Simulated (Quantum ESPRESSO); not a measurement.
# Bands by layer and vacuum level of monolayer Sc2CCl2, part 3 of 8

Wanted: the bands by layer, the work function or ionisation potential, and valence spectra of monolayer Sc2CCl2.

Quantum ESPRESSO 7.5; DFT, PBEsol, plane waves, ultrasoft GBRV pseudopotentials, scalar-relativistic.

So far, gap on the k-mesh (eV): step 2 (the crystal that the slab is cut from) 0.821.

### Step 4. Self-consistent run

The self-consistent run comes first.

scf.in

```
&control
  calculation = 'scf'
  prefix = 'pes'
  outdir = './tmp'
  pseudo_dir = './pp'
  tprnfor = .true.
/
&system
  ibrav = 0
  nat = 5
  ntyp = 3
  ecutwfc = 40.0
  ecutrho = 200.0
  occupations = 'smearing'
  nbnd = 28
  smearing = 'fd'
  degauss = 0.00147
/
&electrons
  conv_thr = 3e-08
  mixing_beta = 0.3
  electron_maxstep = 120
  mixing_mode = 'local-TF'
/
ATOMIC_SPECIES
Cl 35.4500 cl_pbesol_v1.4.uspp.F.UPF
Sc 44.9559 sc_pbesol_v1.uspp.F.UPF
C 12.0110 c_pbesol_v1.2.uspp.F.UPF
CELL_PARAMETERS angstrom
 3.377942300 0.000000000 0.000000000
 -1.688971150 2.925383840 0.000000000
 0.000000000 0.000000000 20.791038570
ATOMIC_POSITIONS crystal
Cl 0.333333330 0.666666670 0.637960880
Sc 0.666666670 0.333333330 0.558578540
C 0.000000000 0.000000000 0.500000000
Sc 0.333333330 0.666666670 0.441421460
Cl 0.666666670 0.333333330 0.362039120
K_POINTS automatic
12 12 1 0 0 0
```

On the command line:

```bash
> OMP_NUM_THREADS=1 mpirun -n 4 pw.x -nk 4 -in scf.in > scf.out
```

Output:

```text
[banner, memory and clock lines left out]
Program PWSCF v.7.5 starts

          URL

     Message from routine setup:
     using ibrav=0 with symmetry is DISCOURAGED, use correct ibrav instead

     G-vector sticks info

     bravais-lattice index     =            0
     lattice parameter (alat)  =       6.3834  a.u.
     unit-cell volume          =    1386.4617 (a.u.)^3
     number of atoms/cell      =            5
     number of atomic types    =            3
     number of electrons       =        40.00
     number of Kohn-Sham states=           28
     kinetic-energy cutoff     =      40.0000  Ry
     charge density cutoff     =     200.0000  Ry
     scf convergence threshold =      3.0E-08
     mixing beta               =       0.3000
     number of iterations used =            8  local-TF  mixing
     Exchange-correlation= SLA  PW   PSX  PSC
                           (   1   4  10   8   0   0   0)

     celldm(1)=   6.383386  celldm(2)=   0.000000  celldm(3)=   0.000000
     celldm(4)=   0.000000  celldm(5)=   0.000000  celldm(6)=   0.000000

     crystal axes: (cart. coord. in units of alat)
               a(1) = (   1.000000   0.000000   0.000000 )
               a(2) = (  -0.500000   0.866025   0.000000 )
               a(3) = (   0.000000   0.000000   6.154942 )

     reciprocal axes: (cart. coord. in units 2 pi/alat)
               b(1) = (  1.000000  0.577350 -0.000000 )
               b(2) = (  0.000000  1.154701  0.000000 )
               b(3) = (  0.000000 -0.000000  0.162471 )

     PseudoPot. # 1 for Cl read from file:
     ./pp/cl_pbesol_v1.4.uspp.F.UPF
     Pseudo is Ultrasoft + core correction, Zval =  7.0
     Generated by new atomic code, or converted to UPF format
     Using radial grid of  909 points,  6 beta functions with:
                l(1) =   0
                l(2) =   0
                l(3) =   1
                l(4) =   1
                l(5) =   2
                l(6) =   2
     Q(r) pseudized with  8 coefficients,  rinner =    1.300   1.300   1.300
                                                       1.300   1.300

     PseudoPot. # 2 for Sc read from file:
     ./pp/sc_pbesol_v1.uspp.F.UPF
     Pseudo is Ultrasoft + core correction, Zval = 11.0
     Generated by new atomic code, or converted to UPF format
     Using radial grid of  849 points,  6 beta functions with:
                l(1) =   0
                l(2) =   0
                l(3) =   1
                l(4) =   1
                l(5) =   2
                l(6) =   2
     Q(r) pseudized with  6 coefficients,  rinner =    1.200   1.200   1.200
                                                       1.200   1.200

     PseudoPot. # 3 for C  read from file:
     ./pp/c_pbesol_v1.2.uspp.F.UPF
     Pseudo is Ultrasoft + core correction, Zval =  4.0
     Generated by new atomic code, or converted to UPF format
     Using radial grid of  721 points,  4 beta functions with:
                l(1) =   0
                l(2) =   0
                l(3) =   1
                l(4) =   1
     Q(r) pseudized with  8 coefficients,  rinner =    1.100   1.100   1.100

     atomic species   valence    mass     pseudopotential
     Cl                7.00    35.45000     Cl( 1.00)
     Sc               11.00    44.95590     Sc( 1.00)
     C                 4.00    12.01100     C ( 1.00)

     12 Sym. Ops., with inversion, found

   Cartesian axes

     site n.     atom                  positions (alat units)
         1        Cl     tau(   1) = (  -0.0000000   0.5773503   3.9266121  )
         2        Sc     tau(   2) = (   0.5000000   0.2886751   3.4380185  )
         3        C      tau(   3) = (   0.0000000   0.0000000   3.0774709  )
         4        Sc     tau(   4) = (  -0.0000000   0.5773503   2.7169234  )
         5        Cl     tau(   5) = (   0.5000000   0.2886751   2.2283297  )

     number of k points=    19  Fermi-Dirac smearing, width (Ry)=  0.0015
                       cart. coord. in units 2pi/alat
        k(    1) = (   0.0000000   0.0000000   0.0000000), wk =   0.0138889
        k(    2) = (   0.0000000   0.0962250   0.0000000), wk =   0.0833333
        k(    3) = (   0.0000000   0.1924501   0.0000000), wk =   0.0833333
        k(    4) = (   0.0000000   0.2886751   0.0000000), wk =   0.0833333
        k(    5) = (   0.0000000   0.3849002   0.0000000), wk =   0.0833333
        k(    6) = (   0.0000000   0.4811252   0.0000000), wk =   0.0833333
        k(    7) = (   0.0000000  -0.5773503   0.0000000), wk =   0.0416667
        k(    8) = (   0.0833333   0.1443376   0.0000000), wk =   0.0833333
        k(    9) = (   0.0833333   0.2405626   0.0000000), wk =   0.1666667
        k(   10) = (   0.0833333   0.3367877   0.0000000), wk =   0.1666667
        k(   11) = (   0.0833333   0.4330127   0.0000000), wk =   0.1666667
        k(   12) = (   0.0833333   0.5292377   0.0000000), wk =   0.1666667
        k(   13) = (   0.1666667   0.2886751   0.0000000), wk =   0.0833333
        k(   14) = (   0.1666667   0.3849002   0.0000000), wk =   0.1666667
        k(   15) = (   0.1666667   0.4811252   0.0000000), wk =   0.1666667
        k(   16) = (   0.1666667   0.5773503   0.0000000), wk =   0.0833333
        k(   17) = (   0.2500000   0.4330127   0.0000000), wk =   0.0833333
        k(   18) = (   0.2500000   0.5292377   0.0000000), wk =   0.1666667
        k(   19) = (   0.3333333   0.5773503   0.0000000), wk =   0.0277778

     Dense  grid:    66315 G-vectors     FFT dimensions: (  30,  30, 180)

     Smooth grid:    47217 G-vectors     FFT dimensions: (  25,  25, 160)

     Check: negative core charge=   -0.000002

     Initial potential from superposition of free atoms

     starting charge      39.9954, renormalised to      40.0000

     negative rho (up, down):  3.066E-02 0.000E+00
     Starting wfcs are   38 randomized atomic wfcs

     per-process dynamical memory:    66.6 Mb

     Self-consistent Calculation

     iteration #  1     ecut=    40.00 Ry     beta= 0.30
     Davidson diagonalization with overlap
     ethr =  1.00E-02,  avg # of iterations =  2.0

     negative rho (up, down):  3.013E-02 0.000E+00

     total energy              =    -267.05576039 Ry
     estimated scf accuracy    <       1.39175075 Ry

     iteration #  2     ecut=    40.00 Ry     beta= 0.30
     Davidson diagonalization with overlap
     ethr =  3.48E-03,  avg # of iterations =  1.0

     negative rho (up, down):  2.993E-02 0.000E+00

     total energy              =    -266.88998967 Ry
     estimated scf accuracy    <       0.75575456 Ry

     iteration #  3     ecut=    40.00 Ry     beta= 0.30
[...]
Davidson diagonalization with overlap
     ethr =  2.07E-06,  avg # of iterations =  5.4

     negative rho (up, down):  3.586E-02 0.000E+00

     total energy              =    -266.95726084 Ry
     estimated scf accuracy    <       0.00170719 Ry

     iteration # 12     ecut=    40.00 Ry     beta= 0.30
     Davidson diagonalization with overlap
     ethr =  2.07E-06,  avg # of iterations =  4.8

     negative rho (up, down):  3.463E-02 0.000E+00

     total energy              =    -266.95770575 Ry
     estimated scf accuracy    <       0.00030926 Ry

     iteration # 13     ecut=    40.00 Ry     beta= 0.30
     Davidson diagonalization with overlap
     ethr =  7.73E-07,  avg # of iterations =  1.1

     negative rho (up, down):  3.091E-02 0.000E+00

     total energy              =    -266.95759785 Ry
     estimated scf accuracy    <       0.00028883 Ry

     iteration # 14     ecut=    40.00 Ry     beta= 0.30
     Davidson diagonalization with overlap
     ethr =  7.22E-07,  avg # of iterations =  3.9

     negative rho (up, down):  3.075E-02 0.000E+00

     total energy              =    -266.95764584 Ry
     estimated scf accuracy    <       0.00000248 Ry

     iteration # 15     ecut=    40.00 Ry     beta= 0.30
     Davidson diagonalization with overlap
     ethr =  6.21E-09,  avg # of iterations =  4.5

     negative rho (up, down):  3.080E-02 0.000E+00

     total energy              =    -266.95764847 Ry
     estimated scf accuracy    <       0.00000275 Ry

     iteration # 16     ecut=    40.00 Ry     beta= 0.30
     Davidson diagonalization with overlap
     ethr =  6.21E-09,  avg # of iterations =  1.8

     negative rho (up, down):  3.086E-02 0.000E+00

     total energy              =    -266.95764854 Ry
     estimated scf accuracy    <       0.00000079 Ry

     iteration # 17     ecut=    40.00 Ry     beta= 0.30
     Davidson diagonalization with overlap
     ethr =  1.97E-09,  avg # of iterations =  3.8

     negative rho (up, down):  3.084E-02 0.000E+00

     total energy              =    -266.95764881 Ry
     estimated scf accuracy    <       0.00000034 Ry

     iteration # 18     ecut=    40.00 Ry     beta= 0.30
     Davidson diagonalization with overlap
     ethr =  8.58E-10,  avg # of iterations =  3.2

     negative rho (up, down):  3.084E-02 0.000E+00

     total energy              =    -266.95764885 Ry
     estimated scf accuracy    <       0.00000003 Ry

     iteration # 19     ecut=    40.00 Ry     beta= 0.30
     Davidson diagonalization with overlap
     ethr =  8.18E-11,  avg # of iterations =  4.7

     negative rho (up, down):  3.084E-02 0.000E+00

     End of self-consistent calculation

          k = 0.0000 0.0000 0.0000 (  5899 PWs)   bands (ev):

   -48.0920 -48.0361 -27.0428 -26.7302 -26.7149 -26.7149 -26.6674 -26.6674
   -15.7135 -15.6753  -8.9386  -4.8344  -3.8707  -2.5647  -2.5647  -2.3608
    -2.3608  -1.0870  -0.0946  -0.0946   2.4250   2.4250   2.6578   3.9097
     3.9097   3.9602   3.9602   4.0320

          k = 0.0000 0.0962 0.0000 (  5943 PWs)   bands (ev):

   -48.0891 -48.0349 -27.0354 -26.7623 -26.7219 -26.7038 -26.6848 -26.6691
   -15.6720 -15.6377  -8.8812  -4.7523  -3.9276  -2.6821  -2.6434  -2.5821
    -2.4045  -1.0391  -0.3476  -0.1603   2.2812   2.5492   2.7373   3.8168
     3.9097   3.9400   4.0461   4.3254

          k = 0.0000 0.1925 0.0000 (  5971 PWs)   bands (ev):

   -48.0810 -48.0317 -27.0159 -26.8233 -26.7396 -26.7347 -26.6955 -26.6745
   -15.5574 -15.5331  -8.7223  -4.5307  -4.0482  -3.2866  -3.0690  -2.6412
    -2.5232  -0.9980  -0.8177  -0.2858   1.8800   2.8677   2.9546   3.7665
     3.8922   4.0223   4.2702   4.9165

          k = 0.0000 0.2887 0.0000 (  5975 PWs)   bands (ev):

   -48.0695 -48.0278 -26.9953 -26.8980 -26.7896 -26.7623 -26.6980 -26.6833
   -15.3973 -15.3846  -8.4981  -4.2545  -4.1514  -4.0097  -3.6665  -2.7449
    -2.6816  -1.2557  -0.9587  -0.3715   1.4122   3.2391   3.2967   3.8701
     3.9692   4.1542   4.5424   5.4938

          k = 0.0000 0.3849 0.0000 (  5921 PWs)   bands (ev):

   -48.0571 -48.0248 -27.0013 -26.9599 -26.8217 -26.7838 -26.7069 -26.6932
   -15.2326 -15.2291  -8.2580  -4.6606  -4.5084  -4.0703  -3.8688  -2.8735
    -2.8282  -1.5828  -0.9466  -0.3978   1.0155   3.6299   3.7593   3.8938
     4.2711   4.3396   4.7723   5.8197

          k = 0.0000 0.4811 0.0000 (  5901 PWs)   bands (ev):

   -48.0468 -48.0238 -27.0414 -26.9886 -26.8182 -26.7991 -26.7201 -26.7007
[...]
4.5149   4.6538   4.9263   5.7324

          k = 0.0000-0.5774 0.0000 (  5918 PWs)   bands (ev):

[...]
4.7412   4.7561   4.9886   5.4962

          k = 0.0833 0.1443 0.0000 (  5965 PWs)   bands (ev):

[...]
3.8857   3.9961   4.1416   4.7573

          k = 0.0833 0.2406 0.0000 (  5964 PWs)   bands (ev):

[...]
3.9977   4.1140   4.3554   5.3072

          k = 0.0833 0.3368 0.0000 (  5940 PWs)   bands (ev):

[...]
4.1399   4.3425   4.6349   5.7284

          k = 0.0833 0.4330 0.0000 (  5920 PWs)   bands (ev):

[...]
4.3874   4.5751   4.8672   5.8303

          k = 0.0833 0.5292 0.0000 (  5910 PWs)   bands (ev):

[...]
4.7162   4.7697   4.9637   5.6718

          k = 0.1667 0.2887 0.0000 (  5933 PWs)   bands (ev):

[...]
4.2423   4.4271   4.4365   5.6647

          k = 0.1667 0.3849 0.0000 (  5909 PWs)   bands (ev):

[...]
4.4229   4.7022   4.8263   5.8325

          k = 0.1667 0.4811 0.0000 (  5908 PWs)   bands (ev):

[...]
4.4519   4.8820   5.0978   5.8228

          k = 0.1667 0.5774 0.0000 (  5888 PWs)   bands (ev):

[...]
4.6841   4.7468   5.2066   5.7851

          k = 0.2500 0.4330 0.0000 (  5906 PWs)   bands (ev):

[...]
-15.0653 -15.0649  -7.9919  -4.7638  -4.7240  -3.8331  -3.7597  -3.6943
    -3.6347  -1.7360  -1.1822  -0.8292   2.4445   2.5420   4.0564   4.2917
     4.4271   4.8955   5.3074   5.9097

          k = 0.2500 0.5292 0.0000 (  5885 PWs)   bands (ev):

   -48.0352 -48.0256 -26.9986 -26.9682 -26.9102 -26.8032 -26.7561 -26.7238
   -15.0032 -15.0020  -7.8853  -4.8214  -4.7775  -4.0082  -3.9733  -3.7080
    -3.6477  -1.8032  -1.3811  -0.7537   2.3916   3.1783   3.9694   4.1780
     4.4062   4.7300   5.6186   5.7237

          k = 0.3333 0.5774 0.0000 (  5922 PWs)   bands (ev):

   -48.0293 -48.0293 -26.9611 -26.9611 -26.9585 -26.8171 -26.7408 -26.7408
   -14.9796 -14.9796  -7.8477  -4.5880  -4.5877  -4.3508  -4.3508  -3.6428
    -3.6428  -1.6580  -1.6580  -0.7193   2.9354   3.3006   3.3006   4.3375
     4.4609   4.4609   5.6459   5.9895

     the Fermi energy is     0.2838 ev

!    total energy              =    -266.95764885 Ry
     estimated scf accuracy    <       0.00000001 Ry
     smearing contrib. (-TS)   =      -0.00000000 Ry
     internal energy E=F+TS    =    -266.95764885 Ry

     The total energy is F=E-TS. E is the sum of the following terms:
     one-electron contribution =   -1741.06765070 Ry
     hartree contribution      =     873.19864574 Ry
     xc contribution           =     -48.91305499 Ry
     ewald contribution        =     649.82441110 Ry

     convergence has been achieved in  19 iterations

     negative rho (up, down):  3.084E-02 0.000E+00

     Forces acting on atoms (cartesian axes, Ry/au):

     atom    1 type  1   force =     0.00000000    0.00000000    0.00316902
     atom    2 type  2   force =    -0.00000000    0.00000000    0.00324928
     atom    3 type  3   force =     0.00000000    0.00000000    0.00000000
     atom    4 type  2   force =     0.00000000    0.00000000   -0.00324928
     atom    5 type  1   force =    -0.00000000   -0.00000000   -0.00316902

     Total force =     0.006419     Total SCF correction =     0.000280

     XML data file, charge density, pseudopotentials, collected wavefunctions

                                        0.00s GPU  (     426 calls)
```

It took 39 s on 4 MPI ranks of Intel Xeon Platinum 8259CL at 2.50GHz (Skylake/Cascade Lake), shared host.

This step gave:

```yaml
free_energy: -3632.1438 eV
fermi_energy: 0.2838 eV
gap_on_the_k_mesh: 0.7576 eV
```

### Step 5. Planar potential and vacuum level

pp.x writes the bare plus Hartree potential and average.x takes its planar mean, whose flat part in the vacuum is the vacuum level.

pp.in

```
&inputpp
  prefix = 'pes'
  outdir = './tmp'
  filplot = 'v.dat'
  plot_num = 11
/
```

average.in

```
1
v.dat
1.0
400
3
3.779
```

On the command line:

```bash
> OMP_NUM_THREADS=1 pp.x -in pp.in > pp.out
> OMP_NUM_THREADS=1 average.x < average.in > average.out
```

Output:

```text
[banner, memory and clock lines left out]
Program POST-PROC v.7.5 starts

          URL

     ./tmp/pes.save/

     IMPORTANT: XC functional enforced from input :
     Exchange-correlation= PBESOL
                           (   1   4  10   8   0   0   0)
     Any further DFT definition will be discarded
     Please, verify this is what you really want

     G-vector sticks info

     Check: negative core charge=   -0.000002

     negative rho (up, down):  3.084E-02 0.000E+00

     Calling punch_plot, plot_num =  11
     Writing data to file  v.dat
     Message from routine chdens:
     namelist plot not found or invalid, exiting
```

It took 4.1 s on 1 MPI rank.

This step gave:

| Quantity | Value |
| --- | --- |
| ionisation potential, upper face | 5.877 eV |
| upper vacuum level less the lowest empty level (Kohn–Sham affinity) | 5.119 eV |
| ionisation potential, lower face | 5.877 eV |

The planar mean, electrostatic potential oscillates, so the rows of the table below give means over windows of 1.66 Å about each position, cut where the curve ends. Its maxima inside the range that stand out by 2 % of the span (Å: eV): 8.3: -2.67, 9.9: -4.35, 10.9: -4.35, 12.5: -2.67. Its minima: 7.5: -13.2, 9.1: -10.7, 10.4: -6.23, 11.6: -10.7, 13.3: -13.2.

From the valence-band maximum. Table of planar mean, electrostatic potential by z; means over each step:

```csv
z (Å),"planar mean, electrostatic potential (eV)"
0.83,5.88
2.49,5.88
4.15,5.88
5.81,5.49
7.47,-5.91
9.13,-7.20
10.79,-6.35
12.45,-7.33
14.11,0.214
15.77,5.85
17.43,5.88
19.09,5.88
```

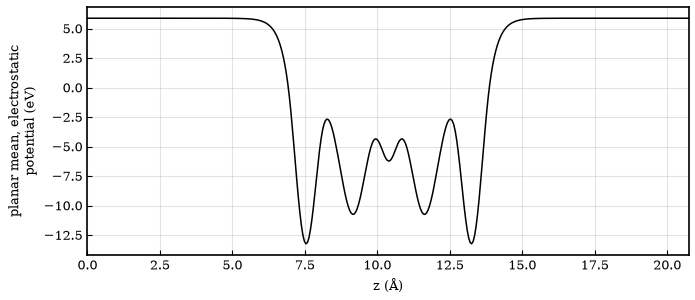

Planar mean, electrostatic potential, plotted against z.

(Continued in part 4 of 8.)

[Logs are printed without paths, hosts, clocks, repeated set-up lines and the standing remarks that a program may print on its own settings, such as how far it seeks lower states.]

[Hosts, paths, dates, database ids (printed as entryN), source tags and the programs' standing remarks are cut or masked in the printed files.]

[Maps of the electrostatic potential energy from the unnamed code leave out the sawtooth potential of an applied field or a dipole correction, so their vacuum need not be flat; work functions include it.]
